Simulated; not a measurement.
**Run report: CH₉GeNSi, molecular dynamics**

- system: CH₉GeNSi, SMILES [CH3][GeH2][SiH2]N
- method: UKS r2SCAN-d3bjatm/6-31G*

The geometry comes from this level: PBE0-D4/def2-TZVP. Figures and captions count atoms from 1; the log counts them from 0 in places.

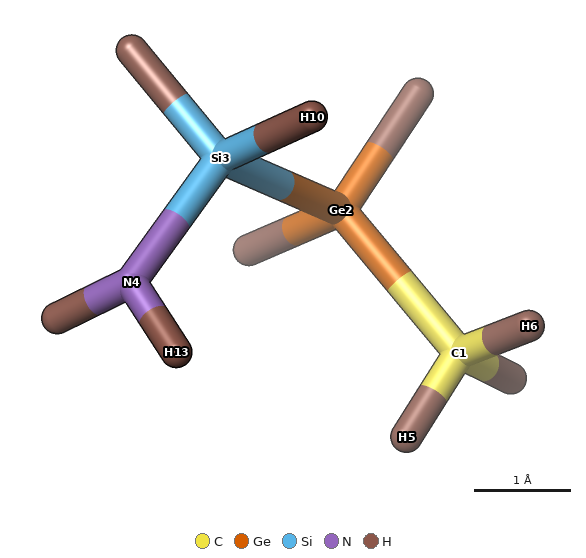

*The input geometry (stick view, seen at a tilt; atoms are numbered from 1 in the order of the input). Sticks mark near contacts.*

Input file
```yaml
crystal:
  periodic: [false, false, false]
  atoms:
    - {symbol: C, position_ang: [-1.517701, 1.318045, -0.459798]}
    - {symbol: Ge, position_ang: [-0.823375, 0.143130, 0.952463]}
    - {symbol: Si, position_ang: [1.410193, -0.560843, 0.467038]}
    - {symbol: N, position_ang: [1.614073, -1.395066, -1.032569]}
    - {symbol: H, position_ang: [-1.488878, 0.806325, -1.422949]}
    - {symbol: H, position_ang: [-0.913700, 2.223857, -0.528294]}
    - {symbol: H, position_ang: [-2.549183, 1.601798, -0.248364]}
    - {symbol: H, position_ang: [-1.753158, -1.087220, 1.066127]}
    - {symbol: H, position_ang: [-0.895887, 0.885210, 2.305925]}
    - {symbol: H, position_ang: [2.280846, 0.646035, 0.407777]}
    - {symbol: H, position_ang: [1.883069, -1.453873, 1.560144]}
    - {symbol: H, position_ang: [1.178303, -2.294542, -1.161786]}
    - {symbol: H, position_ang: [1.595898, -0.867656, -1.890913]}
basis:
  gaussian: {orbitals: "6-31G*"}
magnetization: {spin_polarized: true, initial_magnetization: 0}
hamiltonian: {xc: {name: r2SCAN}, dispersion: d3bjatm}
md: {timestep: 1 fs, n_steps: 30, ensemble: nvt_langevin, temperature: 1000, initial_velocities: maxwell_boltzmann, friction: 0.01, seed: 561}
```

Machine: 4 threads of Intel Xeon @ 2.50GHz, 15 GiB of memory available, shared host.

Launch command:
```bash
dft run in.yaml --threads 4 --pin off --events-out ev --progress --plain --max-ram 10444MiB
```

Log
```
Functional definition: r2SCAN
  name "r2SCAN"
  cite "Furness, Kaplan, Ning, Perdew & Sun, J. Phys. Chem. Lett. 11, 8208 (2020) doi:10.1021/acs.jpclett.0c02405"
  cite "Furness, Kaplan, Ning, Perdew & Sun, J. Phys. Chem. Lett. 11, 9248 (2020) doi:10.1021/acs.jpclett.0c03077"
  parent r2scan
  parameter k0 = 0.174
  parameter k1 = 0.065
  parameter a1 = 4.9479
  exchange = r2scan_x(k0 = k0, k1 = k1, a1 = a1)
  correlation = r2scan_c
1320 factors; their error is unknown
mean field evaluation 1: about -67049.2755 eV, gradient 4.9e1 eV
mean field evaluation 2: about -67028.1157 eV, gradient 7.8e1 eV
mean field evaluation 4: about -67059.1278 eV, gradient 5.0e0 eV
mean field evaluation 8: about -67059.2493 eV, gradient 2.5e-1 eV
mean field evaluation 16: about -67059.1830 eV, gradient 1.6e-4 eV
mean field -67059.18297363 eV, -2464.3795199343 hartree, gradient 1.5e-5 eV, S^2 0.000000; 0 other end points of the search recorded, 0 dependent functions left out
the calculation of the forces begins
reference -67059.18298741 eV, -2464.3795204406 hartree; 34, 34 occupied and 68, 68 virtual orbitals, 1320 factors
md step     0: t =     0.00 fs  T =   923.1 K  F+E_penalty+E_count = -67059.26275577 eV  E_kin = 1.551120 eV  (33 SCF iters)
these checks for a lower state are left out or cut short: starts, cluster_reference, orbital_swaps, neighbouring_geometries, increment
1320 factors; their error is unknown
mean field -67058.97701065 eV, -2464.3719509343 hartree, gradient 4.5e-6 eV, S^2 0.000000; 0 other end points of the search recorded, 0 dependent functions left out
the calculation of the forces begins
reference -67058.97702440 eV, -2464.3719514395 hartree; 34, 34 occupied and 68, 68 virtual orbitals, 1320 factors
md step     1: t =     1.00 fs  T =   797.7 K  F+E_penalty+E_count = -67059.05682337 eV  E_kin = 1.340511 eV  (33 SCF iters, 3 dispersion substeps)
[... from here on the SCF iterations and repeated set-up lines of each step are left out, up to the last step ...]
md step     2: t =     2.00 fs  T =   614.0 K  F+E_penalty+E_count = -67058.72952013 eV  E_kin = 1.031796 eV  (32 SCF iters, 3 dispersion substeps)
md step     3: t =     3.00 fs  T =   534.3 K  F+E_penalty+E_count = -67058.63709952 eV  E_kin = 0.897826 eV  (31 SCF iters, 3 dispersion substeps)
md step     4: t =     4.00 fs  T =   576.8 K  F+E_penalty+E_count = -67058.69156263 eV  E_kin = 0.969256 eV  (32 SCF iters, 3 dispersion substeps)
md step     5: t =     5.00 fs  T =   546.9 K  F+E_penalty+E_count = -67058.62250450 eV  E_kin = 0.918967 eV  (32 SCF iters, 3 dispersion substeps)
md step     6: t =     6.00 fs  T =   437.4 K  F+E_penalty+E_count = -67058.41618982 eV  E_kin = 0.735048 eV  (33 SCF iters, 3 dispersion substeps)
md step     7: t =     7.00 fs  T =   349.2 K  F+E_penalty+E_count = -67058.27802244 eV  E_kin = 0.586756 eV  (32 SCF iters, 3 dispersion substeps)
md step     8: t =     8.00 fs  T =   423.9 K  F+E_penalty+E_count = -67058.37884545 eV  E_kin = 0.712317 eV  (32 SCF iters, 3 dispersion substeps)
md step     9: t =     9.00 fs  T =   526.7 K  F+E_penalty+E_count = -67058.54389392 eV  E_kin = 0.885061 eV  (32 SCF iters, 3 dispersion substeps)
md step    10: t =    10.00 fs  T =   543.0 K  F+E_penalty+E_count = -67058.53648214 eV  E_kin = 0.912376 eV  (32 SCF iters, 3 dispersion substeps)
md step    11: t =    11.00 fs  T =   545.1 K  F+E_penalty+E_count = -67058.47045247 eV  E_kin = 0.915934 eV  (32 SCF iters, 3 dispersion substeps)
md step    12: t =    12.00 fs  T =   546.6 K  F+E_penalty+E_count = -67058.48738749 eV  E_kin = 0.918425 eV  (32 SCF iters, 3 dispersion substeps)
md step    13: t =    13.00 fs  T =   599.1 K  F+E_penalty+E_count = -67058.53211595 eV  E_kin = 1.006771 eV  (32 SCF iters, 3 dispersion substeps)
md step    14: t =    14.00 fs  T =   723.7 K  F+E_penalty+E_count = -67058.58260990 eV  E_kin = 1.216116 eV  (31 SCF iters, 3 dispersion substeps)
md step    15: t =    15.00 fs  T =   724.9 K  F+E_penalty+E_count = -67058.55867973 eV  E_kin = 1.218085 eV  (32 SCF iters, 3 dispersion substeps)
md step    16: t =    16.00 fs  T =   735.0 K  F+E_penalty+E_count = -67058.46441458 eV  E_kin = 1.235109 eV  (32 SCF iters, 3 dispersion substeps)
md step    17: t =    17.00 fs  T =   765.3 K  F+E_penalty+E_count = -67058.55190148 eV  E_kin = 1.285989 eV  (31 SCF iters, 3 dispersion substeps)
md step    18: t =    18.00 fs  T =   847.1 K  F+E_penalty+E_count = -67058.65313813 eV  E_kin = 1.423428 eV  (32 SCF iters, 3 dispersion substeps)
md step    19: t =    19.00 fs  T =   735.1 K  F+E_penalty+E_count = -67058.51648793 eV  E_kin = 1.235262 eV  (32 SCF iters, 3 dispersion substeps)
md step    20: t =    20.00 fs  T =   610.9 K  F+E_penalty+E_count = -67058.26478406 eV  E_kin = 1.026542 eV  (33 SCF iters, 3 dispersion substeps)
md step    21: t =    21.00 fs  T =   613.5 K  F+E_penalty+E_count = -67058.27635863 eV  E_kin = 1.030931 eV  (32 SCF iters, 3 dispersion substeps)
md step    22: t =    22.00 fs  T =   792.2 K  F+E_penalty+E_count = -67058.47020816 eV  E_kin = 1.331275 eV  (32 SCF iters, 3 dispersion substeps)
md step    23: t =    23.00 fs  T =   743.9 K  F+E_penalty+E_count = -67058.44150950 eV  E_kin = 1.250092 eV  (32 SCF iters, 3 dispersion substeps)
md step    24: t =    24.00 fs  T =   649.8 K  F+E_penalty+E_count = -67058.21323431 eV  E_kin = 1.091974 eV  (32 SCF iters, 3 dispersion substeps)
md step    25: t =    25.00 fs  T =   582.7 K  F+E_penalty+E_count = -67058.08990032 eV  E_kin = 0.979177 eV  (32 SCF iters, 3 dispersion substeps)
md step    26: t =    26.00 fs  T =   679.2 K  F+E_penalty+E_count = -67058.25827566 eV  E_kin = 1.141306 eV  (32 SCF iters, 3 dispersion substeps)
md step    27: t =    27.00 fs  T =   753.0 K  F+E_penalty+E_count = -67058.37062427 eV  E_kin = 1.265403 eV  (32 SCF iters, 3 dispersion substeps)
md step    28: t =    28.00 fs  T =   591.1 K  F+E_penalty+E_count = -67058.08728585 eV  E_kin = 0.993298 eV  (34 SCF iters, 3 dispersion substeps)
md step    29: t =    29.00 fs  T =   489.2 K  F+E_penalty+E_count = -67057.82197890 eV  E_kin = 0.821972 eV  (32 SCF iters, 3 dispersion substeps)
these checks for a lower state are left out or cut short: starts, cluster_reference, orbital_swaps, neighbouring_geometries, increment
1320 factors; their error is unknown
mean field -67057.91803375 eV, -2464.3330342508 hartree, gradient 2.3e-5 eV, S^2 0.000000; 0 other end points of the search recorded, 0 dependent functions left out
the calculation of the forces begins
reference -67057.91804736 eV, -2464.3330347510 hartree; 34, 34 occupied and 68, 68 virtual orbitals, 1320 factors
1320 factors; their error is unknown
mean field evaluation 256: about -67057.9619 eV, gradient 1.9e0 eV
mean field -67057.91803375 eV, -2464.3330342508 hartree, gradient 2.5e-5 eV, S^2 0.000000; 1 other end points of the search recorded, 0 dependent functions left out
the calculation of the forces begins
reference -67057.91804736 eV, -2464.3330347510 hartree; 34, 34 occupied and 68, 68 virtual orbitals, 1320 factors
md step    30: t =    30.00 fs  T =   539.4 K  F+E_penalty+E_count = -67057.99575283 eV  E_kin = 0.906359 eV  (35 SCF iters, 3 dispersion substeps)
```

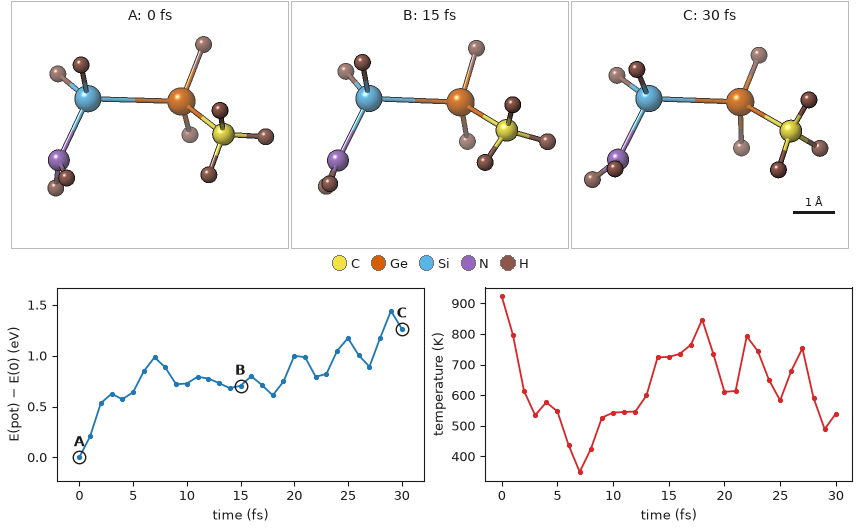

*Frames of the molecular dynamics (ball-and-stick, seen at a tilt) above the curves, on which the letters mark them.*

The trajectory kept here has 31 frames over 30 fs. The temperature starts at 923 K, ranges from 349 to 923 K and averages 678 K over the second half. The potential energy ends 1.267 eV above its first value. After an unweighted best fit of the last frame on the first, the root-mean-square displacement is 0.38 Å, and H6 has moved furthest (0.68 Å).

```
Total energy: -67057.99576644 eV, -2464.3358908745 hartree
Atom 0 at    -1.563169     1.559140    -0.315842 Å, force    -2.151975    -4.616720    -2.226176 eV/Å
Atom 1 at    -0.846893     0.087677     0.911183 Å, force    -0.090724    -0.361292    -2.133121 eV/Å
Atom 2 at     1.369742    -0.571992     0.558002 Å, force     1.429564    -0.717549     0.797768 eV/Å
Atom 3 at     1.672761    -1.372322    -0.926226 Å, force     0.763815     4.645630    -2.314747 eV/Å
Atom 4 at    -1.318051     1.536189    -1.489177 Å, force    -0.068323     0.064988     2.882675 eV/Å
Atom 5 at    -1.524697     2.468963     0.157555 Å, force     0.092586     2.567775     0.800498 eV/Å
Atom 6 at    -2.656017     1.097535    -0.242280 Å, force     1.733839     1.571651    -0.386810 eV/Å
Atom 7 at    -1.654881    -1.188509     0.433277 Å, force     0.253699     0.340539     0.084101 eV/Å
Atom 8 at    -1.239503     0.139102     2.347633 Å, force    -0.301621     0.554996     0.929072 eV/Å
Atom 9 at     2.381474     0.599131     0.536647 Å, force    -0.614709    -0.489488     0.309576 eV/Å
Atom 10 at     1.741951    -1.672845     1.572829 Å, force    -0.200668     0.786332    -0.057943 eV/Å
Atom 11 at     1.862897    -2.294965    -1.153281 Å, force     0.343691    -1.989063    -0.281528 eV/Å
Atom 12 at     2.107229    -0.657499    -1.645324 Å, force    -1.189175    -2.357800     1.596635 eV/Å
Dipole moment:     0.072246     0.102760    -0.228529 e Å
```

Trajectory as extended XYZ (Å, eV, eV/Å), 8 of the 31 frames kept, from step=0 to step=30
```
13
Properties=species:S:1:pos:R:3:forces:R:3 step=0 time_fs=0.0 energy=-67059.26276 temperature=923.1
C    -1.5177    1.3180   -0.4598   -0.0050  -0.0286   0.0509
Ge   -0.8234    0.1431    0.9525    0.1340  -0.0219  -0.0064
Si    1.4102   -0.5608    0.4670   -0.1718   0.1369   0.2385
N     1.6141   -1.3951   -1.0326    0.2305  -0.0803  -0.0493
H    -1.4889    0.8063   -1.4229    0.0048  -0.0691  -0.1180
H    -0.9137    2.2239   -0.5283    0.0784   0.1088  -0.0029
H    -2.5492    1.6018   -0.2484   -0.1290   0.0333   0.0281
H    -1.7532   -1.0872    1.0661   -0.0487  -0.0287   0.0083
H    -0.8959    0.8852    2.3059   -0.0414   0.0287   0.0544
H     2.2808    0.6460    0.4078    0.0509   0.0402  -0.0075
H     1.8831   -1.4539    1.5601    0.0436  -0.0362   0.0430
H     1.1783   -2.2945   -1.1618   -0.1211  -0.2051  -0.0359
H     1.5959   -0.8677   -1.8909   -0.0254   0.1218  -0.2033
13
Properties=species:S:1:pos:R:3:forces:R:3 step=4 time_fs=4.0 energy=-67058.69156 temperature=576.8
C    -1.5374    1.3606   -0.4101    0.7074   0.5887   0.6714
Ge   -0.8226    0.1407    0.9363   -0.4528   0.4307   1.5789
Si    1.4028   -0.5661    0.4867   -0.1655   1.6173  -1.4226
N     1.6288   -1.3953   -1.0355    0.2858   0.8001   0.5315
H    -1.3989    0.7484   -1.2683    0.5106  -0.1168  -1.4732
H    -0.8705    2.2813   -0.3922   -1.1779  -0.9157  -0.3909
H    -2.6191    1.5168   -0.3873    0.1312   0.5055   0.5120
H    -1.7252   -1.1303    0.9784   -0.0083   0.1131   0.0690
H    -0.9371    0.8865    2.3963    0.1134  -0.6743  -0.9514
H     2.2651    0.6570    0.4587    0.0077  -0.0370   0.0194
H     1.7991   -1.3622    1.5957    0.4913  -1.0323   0.9707
H     1.2114   -2.3189   -0.9313    0.1264   0.1473  -1.4192
H     1.7407   -0.8768   -1.9434   -0.5695  -1.4267   1.3044
13
Properties=species:S:1:pos:R:3:forces:R:3 step=9 time_fs=9.0 energy=-67058.54389 temperature=526.7
C    -1.5542    1.3941   -0.3446   -0.0917  -3.4045  -2.3151
Ge   -0.8246    0.1354    0.9214   -0.6710  -0.1972   1.4236
Si    1.3945   -0.5547    0.5076    0.4658   0.3247  -0.3017
N     1.6362   -1.3935   -1.0240    0.0625   0.7445   1.8681
H    -1.2523    0.6856   -1.2643   -0.6152   2.2092   1.1291
H    -0.9878    2.2819   -0.2920    0.4876   1.3131  -0.4158
H    -2.6490    1.4946   -0.4028    0.4027   0.1954   0.3580
H    -1.7426   -1.1315    0.8834    0.1072   0.1460   0.0774
H    -0.9366    0.7603    2.3659    0.0790  -0.3149  -0.1944
H     2.2494    0.6753    0.5276    0.0576  -0.1316   0.0311
H     1.7350   -1.4246    1.7373    0.0135   0.2422  -0.8575
H     1.2839   -2.3159   -0.8707   -0.0652  -0.8248  -1.1408
H     1.8699   -1.0562   -1.9511   -0.2327  -0.3022   0.3380
13
Properties=species:S:1:pos:R:3:forces:R:3 step=13 time_fs=13.0 energy=-67058.53212 temperature=599.1
C    -1.5580    1.3942   -0.3218    2.3498   2.5808   1.3890
Ge   -0.8303    0.1267    0.9150   -0.2157  -0.8206  -0.3518
Si    1.3870   -0.5489    0.5138    0.6981   0.2407   0.0915
N     1.6449   -1.4009   -0.9901    0.4767  -0.5570  -1.9914
H    -1.2065    0.9488   -1.1821    0.3261  -0.7589  -2.7220
H    -1.0480    2.4291   -0.2758   -0.8214  -1.4816   0.1324
H    -2.5944    1.4918   -0.3101   -1.9469   0.1297   0.0279
H    -1.7501   -1.1226    0.7939    0.0785   0.0016   0.0666
H    -0.9312    0.6029    2.3001   -0.1326   0.4301   1.5309
H     2.2849    0.7099    0.5641   -0.3611  -0.8014  -0.0385
H     1.6694   -1.4748    1.7458    0.0762   0.5294  -1.0011
H     1.3431   -2.3776   -1.0147    0.0321   0.3262   0.2004
H     1.9256   -1.1644   -2.0042   -0.5598   0.1810   2.6661
13
Properties=species:S:1:pos:R:3:forces:R:3 step=17 time_fs=17.0 energy=-67058.55190 temperature=765.3
C    -1.5305    1.4168   -0.2983   -1.9809   0.4202  -1.9604
Ge   -0.8337    0.1163    0.9118    0.1193  -0.3888   0.6774
Si    1.3801   -0.5424    0.5233    0.2032   0.0829  -0.5882
N     1.6602   -1.4015   -0.9628   -1.4736  -4.0263   2.4246
H    -1.1735    1.2007   -1.3639   -0.9180  -0.3900   1.1716
H    -1.2205    2.4385   -0.2405    0.4856   0.9113   0.8660
H    -2.6945    1.4608   -0.2175    1.9328  -0.2951  -0.5041
H    -1.7426   -1.1109    0.6981   -0.0402  -0.1659   0.0553
H    -0.9438    0.4510    2.4393   -0.1291   0.1490  -0.3124
H     2.2800    0.6788    0.5914   -0.1125  -0.4699  -0.0376
H     1.5926   -1.4797    1.6487    0.3781  -0.1363   0.1642
H     1.4294   -2.4478   -1.1145    0.2405   2.2920   1.1244
H     1.9587   -1.1514   -1.8241    1.2949   2.0169  -3.0807
13
Properties=species:S:1:pos:R:3:forces:R:3 step=21 time_fs=21.0 energy=-67058.27636 temperature=613.5
C    -1.5242    1.4443   -0.2966   -0.4225   1.9681  -1.7527
Ge   -0.8377    0.1065    0.9110    0.1829  -0.2023   1.2933
Si    1.3766   -0.5395    0.5321   -1.0215  -1.4701  -0.6394
N     1.6594   -1.4099   -0.9273    2.0676   5.6761  -2.7885
H    -1.2775    1.3828   -1.4266   -0.1656  -0.5492   1.8033
H    -1.4000    2.5293   -0.0907    0.6760  -0.5117   0.3986
H    -2.5990    1.3877   -0.2031   -0.7218  -0.4073  -0.2809
H    -1.7167   -1.1226    0.5904   -0.0600  -0.1149   0.1267
H    -0.9870    0.3517    2.5638   -0.0945   0.0842  -1.5950
H     2.2507    0.5610    0.6123    1.2120   1.3581   0.0948
H     1.6257   -1.5467    1.5367    0.3034  -0.4685   0.9860
H     1.5609   -2.3286   -1.0942   -0.5874  -4.0784  -0.3810
H     2.0864   -0.9263   -1.8317   -1.3686  -1.2842   2.7347
13
Properties=species:S:1:pos:R:3:forces:R:3 step=26 time_fs=26.0 energy=-67058.25828 temperature=679.2
C    -1.5311    1.5048   -0.3161   -2.6169   0.9241   3.1136
Ge   -0.8428    0.0960    0.9120   -0.2242  -0.6670  -0.7412
Si    1.3656   -0.5525    0.5430    1.2942  -1.2380   1.0581
N     1.6784   -1.3868   -0.9245   -1.5126  -3.4413   1.9210
H    -1.4130    1.4994   -1.3568    1.1245  -0.2999  -1.6209
H    -1.5064    2.5679    0.0953    0.3204  -1.2690  -0.5245
H    -2.6198    1.2126   -0.2202    0.6182   0.5389  -0.0804
H    -1.6920   -1.1956    0.5039    0.3502   0.5288   0.1876
H    -1.0826    0.1997    2.4477   -0.1993   0.4895  -0.2738
H     2.3744    0.6253    0.5592   -0.5851  -0.6049   0.1404
H     1.7108   -1.6927    1.5562   -0.2292   1.0614  -0.1219
H     1.6988   -2.4365   -1.1040    0.0450   2.4313   0.2642
H     2.0540   -0.7866   -1.5489    1.6146   1.5460  -3.3221
13
Properties=species:S:1:pos:R:3:forces:R:3 step=30 time_fs=30.0 energy=-67057.99575 temperature=539.4
C    -1.5632    1.5591   -0.3158   -2.1520  -4.6167  -2.2262
Ge   -0.8469    0.0877    0.9112   -0.0907  -0.3613  -2.1331
Si    1.3697   -0.5720    0.5580    1.4296  -0.7175   0.7978
N     1.6728   -1.3723   -0.9262    0.7638   4.6456  -2.3147
H    -1.3181    1.5362   -1.4892   -0.0683   0.0650   2.8827
H    -1.5247    2.4690    0.1576    0.0926   2.5678   0.8005
H    -2.6560    1.0975   -0.2423    1.7338   1.5717  -0.3868
H    -1.6549   -1.1885    0.4333    0.2537   0.3405   0.0841
H    -1.2395    0.1391    2.3476   -0.3016   0.5550   0.9291
H     2.3815    0.5991    0.5366   -0.6147  -0.4895   0.3096
H     1.7420   -1.6728    1.5728   -0.2007   0.7863  -0.0579
H     1.8629   -2.2950   -1.1533    0.3437  -1.9891  -0.2815
H     2.1072   -0.6575   -1.6453   -1.1892  -2.3578   1.5966
```

Key numbers

```json
{"quantity": "outcome", "value": "finished"}
{"quantity": "mean temperature over the second half", "value": "678 K"}
{"quantity": "trajectory", "value": "30 steps, 30 fs"}
{"quantity": "ensemble", "value": "nvt_langevin"}
{"quantity": "temperature in the input", "value": "1000 K"}
{"quantity": "time step", "value": "1 fs"}
{"quantity": "potential energy (last step)", "value": "−67057.9958 eV"}
{"quantity": "mean-field energy (last step)", "value": "−67057.9180 eV"}
{"quantity": "dispersion energy (last step)", "value": "−0.0777 eV"}
{"quantity": "SCF solution under orbital rotations (last step)", "value": "stable"}
{"quantity": "largest force (length of the vector) (last step)", "value": "5.559 eV/Å"}
{"quantity": "dipole moment (last step)", "value": "1.25 D"}
{"quantity": "wall time", "value": "1.8 min (CPU time 6.7 min)"}
{"quantity": "peak memory", "value": "0.49 GiB"}
```

So short a trajectory is not equilibrated. The logged temperature at the start can lie below the typed one, since it is counted over all degrees of freedom. The temperature stays far from the 1000 K of the thermostat over the second half: the run isn't equilibrated.
